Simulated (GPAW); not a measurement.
# MnO2 (Pyrolusite): optical spectrum from first principles, part 2 of 2

Aim: the dielectric function of MnO2 (Pyrolusite), and the optical constants that follow from it.

GPAW 26.7.0; DFT, PBE, plane-wave PAW (GPAW data sets), scalar-relativistic, RPA, optical limit.

So far. Step 2 (Ground state): There are states at the Fermi level within the smearing, so the occupations stay smeared and the carriers get a Drude term.

## 4. Dielectric function, RPA

Local fields let the induced charge screen the field inside the cell, which as a rule lowers ε, most along directions where the density is uneven.

This step: DFT, PBE, plane-wave PAW (GPAW data sets), scalar-relativistic, RPA, optical limit (GPAW 26.7.0).

df.py

```python
from gpaw.response.df import DielectricFunction

df = DielectricFunction('full.gpw', frequencies={'type': 'nonlinear', 'domega0': 0.03, 'omega2': 8},
                        ecut=50,
                        eta=0.2,
                        nbands=48,
                        rate=0.05,
                        txt='df.txt')
for direction in ['x', 'z']:
    df.get_dielectric_function(xc='RPA', direction=direction, filename=f'df_{direction}.csv')
```

Launch:

```
$ OMP_NUM_THREADS=1 python df.py
```

Output:

```text
Using integrator: PointIntegrator
NonLinearFrequencyDescriptor(from 0.000 to 107.836 eV, 547 points)
Nonperiodic BCs:  [False False False]
Using integrator: PointIntegrator
NonLinearFrequencyDescriptor(from 0.000 to 107.836 eV, 547 points)
Nonperiodic BCs:  [False False False]
Using integrator: PointIntegrator

Calculating chi0 body with:
    Ground state adapter containing:
    Number of spins: 2
    Number of kpoints: 768
    Number of irreducible kpoints: 147
    Number of completely occupied states: 23
    Number of partially occupied states: 32

    Linear response parametrization:
    q_c: [0.0, 0.0, 0.0]
    Number of frequency points: 547
    Planewave cutoff: 50.0
    Number of bands: 48
    Number of planewaves: 47
    Broadening (eta): 0.2

Integrating chi0 body.

Symmetries of q_c:
    Direct symmetries (Uq -> q): 8
    Indirect symmetries (TUq -> q): 0
In total 8 allowed symmetries.

147 groups of equivalent kpoints. 80.859375% reduction.

Integral kind: spectral function

Calculating chi0 optical extensions with:
    Ground state adapter containing:
    Number of spins: 2
    Number of kpoints: 768
    Number of irreducible kpoints: 147
    Number of completely occupied states: 23
    Number of partially occupied states: 32

    Linear response parametrization:
    Number of frequency points: 547
    Planewave cutoff: 50.0
    Number of bands: 48
    Number of planewaves: 47
    Broadening (eta): 0.2
Integrating chi0 head and wings.

Symmetries of q_c:
    Direct symmetries (Uq -> q): 8
    Indirect symmetries (TUq -> q): 0
In total 8 allowed symmetries.

147 groups of equivalent kpoints. 80.859375% reduction.

Integral kind: spectral function wings

Calculating drude chi0 with:
    Number of frequency points:547
    Plasma frequency decay rate: 0.05 eV

    Ground state adapter containing:
    Number of spins: 2
    Number of kpoints: 768
    Number of irreducible kpoints: 147
    Number of completely occupied states: 23
    Number of partially occupied states: 32

Symmetries of q_c:
    Direct symmetries (Uq -> q): 8
    Indirect symmetries (TUq -> q): 0
In total 8 allowed symmetries.

147 groups of equivalent kpoints. 80.859375% reduction.

Integral kind: intraband
Plasma frequency:
[[0.43-0.j 0.01-0.j 0.  +0.j]
 [0.01-0.j 0.43-0.j 0.  +0.j]
 [0.  +0.j 0.  +0.j 0.47+0.j]]
```

The job ended after 1.8 min (1 thread of Arm Neoverse V1, shared host; peak memory 0.32 GiB).

Sum at mesh points, not converged in k. Table of Im ε by photon energy; read off at these points:

```
photon energy (eV)  E ∥ x  E ∥ z
               1.0   1.39   1.63
               2.0   7.57   7.56
               2.4   8.28   8.44
               3.0   7.29   8.77
               4.0   6.61   8.75
               4.3   6.54   9.06
               5.0   6.61   7.42
               6.0   4.88   6.58
               7.0   3.31   5.99
               8.0   1.65   2.50
               9.0   1.14   1.14
              10.0  0.910  0.705
              11.0  0.825  0.542
              12.0  0.992  0.775
              13.0   1.05  0.715
              14.0   1.30  0.978
              15.0   1.27   1.19
              16.0   1.48   1.58
              17.0   1.40   1.96
              18.0   1.53   2.00
              19.0   1.67   1.93
              20.0   1.83   1.69
              21.0   1.74   1.62
```

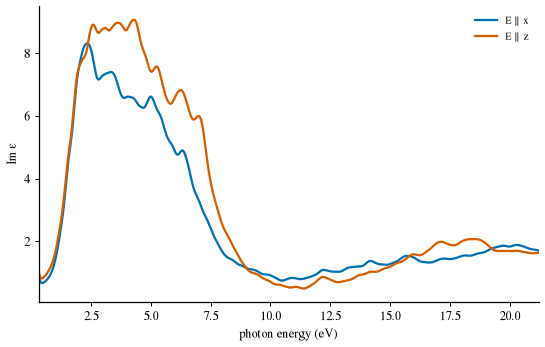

Im ε against photon energy.

Values under 1 per cm are given as 1; sum at mesh points, not converged in k. The absorption coefficient by photon energy:

```
photon energy (eV)  E ∥ x (1/cm)  E ∥ z (1/cm)
                 1         21324         23573
                 2         2.3e5         2.2e5
                 3         4.1e5         4.4e5
                 4         5.8e5         6.7e5
                 5         8.2e5         8.8e5
                 6         9.6e5         1.1e6
                 7         1.1e6         1.4e6
                 8         8.9e5         1.4e6
                 9         6.6e5         1.1e6
                10         5.2e5         7.2e5
                11         4.3e5         3.9e5
                12         4.9e5         4.3e5
                13         5.5e5         4.2e5
                14         7.0e5         5.5e5
                15         7.5e5         6.7e5
                16         9.7e5         9.4e5
                17         9.6e5         1.2e6
                18         1.1e6         1.4e6
                19         1.3e6         1.7e6
                20         1.6e6         1.6e6
                21         1.7e6         1.7e6
```

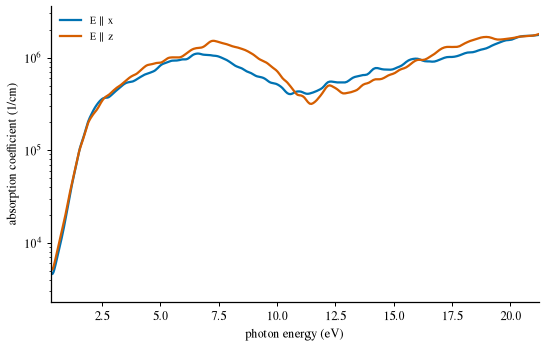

Absorption coefficient against photon energy.

Sum at mesh points, not converged in k. The reflectivity at normal incidence by photon energy; read off at these points:

```
photon energy (eV)  E ∥ x (%)  E ∥ z (%)
               2.0       33.6       34.8
               4.0       29.0       34.0
               6.0       31.0       33.4
               6.7       35.4       38.0
               8.0       29.7       48.7
              10.0       7.05       27.4
              12.0       4.20       3.01
              14.0       6.12       4.16
              16.0       7.75       7.91
              18.0       7.93       11.6
              20.0       11.7       13.1
```

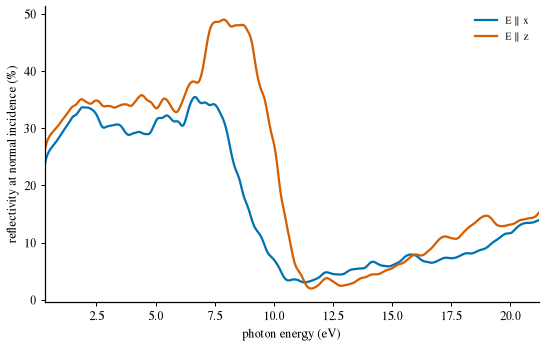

Reflectivity at normal incidence against photon energy.

The loss function −Im 1/ε at q → 0 has structure finer than the step of the table below, so its rows give means over 1 eV, whole bins alone (the curve runs from 0.305 to 21.2 eV). Peaks (eV: height): E ∥ x 9.5: 0.897; E ∥ z 10.5: 1.63.

Sum at mesh points, not converged in k. Loss function −Im 1/ε at q → 0 against energy loss; means over each step:

```
energy loss (eV)   E ∥ x   E ∥ z
               1  0.0134  0.0122
               2  0.0493  0.0395
               3  0.0914  0.0694
               4   0.125  0.0929
               5   0.149   0.126
               6   0.198   0.150
               7   0.275   0.158
               8   0.531   0.226
               9   0.839   0.470
              10   0.803    1.26
              11   0.485    1.10
              12   0.365   0.490
              13   0.349   0.390
              14   0.355   0.321
              15   0.360   0.303
              16   0.407   0.320
              17   0.399   0.349
              18   0.400   0.397
              19   0.405   0.488
              20   0.450   0.549
```

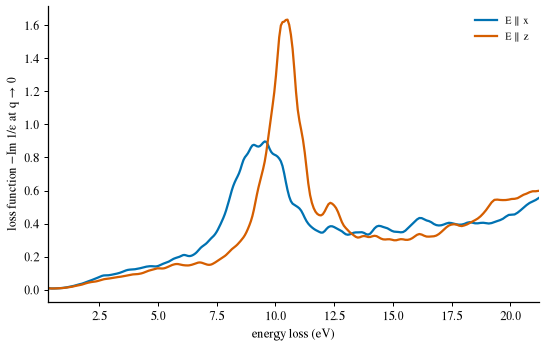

Loss function −Im 1/ε at q → 0 against energy loss.

Sum at mesh points, not converged in k. Table of Im ε, E ∥ x by photon energy; read off at these points:

```
photon energy (eV)  without local fields  with local fields
               1.0                  1.42               1.39
               2.0                  7.78               7.57
               2.4                  8.71               8.28
               3.0                  7.52               7.29
               4.0                  6.84               6.61
               5.0                  6.73               6.61
               6.0                  5.04               4.88
               7.0                  3.43               3.31
               8.0                  1.53               1.65
               9.0                  1.02               1.14
              10.0                 0.783              0.910
              11.0                 0.737              0.825
              12.0                 0.999              0.992
              13.0                  1.09               1.05
              14.0                  1.38               1.30
              15.0                  1.46               1.27
              16.0                  1.59               1.48
              17.0                  1.58               1.40
              18.0                  1.79               1.53
              19.0                  2.10               1.67
              19.7                  2.28               1.86
              20.0                  2.19               1.83
              21.0                  1.76               1.74
```

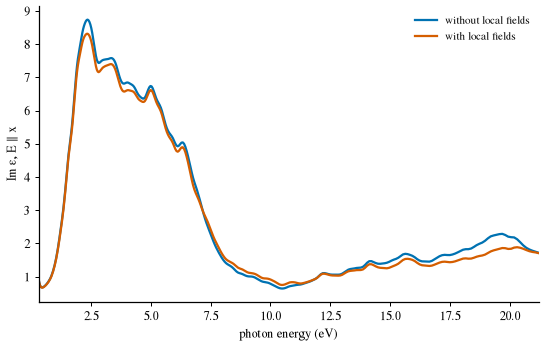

Im ε, E ∥ x, plotted against photon energy.

From ε follow the optical constants at some laser and lamp lines:

```
wavelength (nm)   n x    k x  R (%) x   1/α x   n z    k z  R (%) z   1/α z
            633  3.38  1.095     33.7   46 nm  3.56  1.049     34.9   48 nm
            532  3.06  1.358     33.2   31 nm  3.38  1.205     34.5   35 nm
            450  2.71  1.329     30.2   27 nm  3.11  1.398     34.0   26 nm
            405  2.66  1.378     30.4   23 nm  2.99  1.469     33.9   22 nm
            365  2.51  1.469     30.7   20 nm  2.88  1.537     33.8   19 nm
            308  2.28  1.448     29.1   17 nm  2.63  1.667     34.1   15 nm
            193  1.44  1.654     33.7  9.3 nm  1.73  1.907     37.6  8.1 nm
```

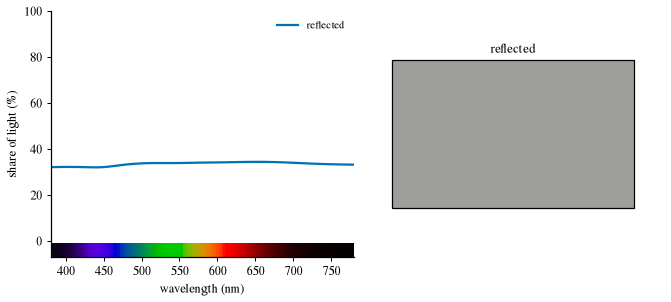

Light reflected across the visible range, with the colour that it makes of daylight (sRGB).

A polished face would reflect 34 % of daylight and look grey (CIE x = 0.317, y = 0.335 under D65).

## 5. What came out

**Reading.** At this level (PBE, RPA) MnO2 is a metal. The mesh is too coarse to trust the carriers' weight, the reflectivity or the colour to better than tens of per cent. A polished face would reflect 34 % of daylight and look grey (CIE x = 0.317, y = 0.335 under D65). The carriers' damping of 0.05 eV is typed, not computed; it shapes the response at the lowest energies. The magnetic state comes from one start and need not be the lowest. The curves end at 21 eV, about where the summed bands run out. In this version of GPAW the matrix elements of the optical limit are incomplete, which can lower ε − 1 by up to a tenth where first-row anions or d states rule, and shift it by more in d metals. GPAW's carrier term has the form −ωp²/(ω + i·rate)², which damps like twice the rate and fails at low energy, so the curves leave the lowest energies out. The sum runs over mesh points 0.18 Å⁻¹ apart with no interpolation, so peaks are partly noise of the mesh, and the Drude plasma energy, a sum over the Fermi surface, isn't converged. Besides steps told in other documents, this task had 1 step that the program refused or didn't finish; those not told in a step above aren't shown.

[Machine, clock and banner lines and Python warnings are left out of the logs.]

[Logs are printed without paths, hosts, clocks, repeated set-up lines and the standing remarks that a program may print on its own settings, such as how far it seeks lower states.]

[Hosts, paths, dates, database ids (printed as entryN), source tags and the programs' standing remarks are cut or masked in the printed files.]
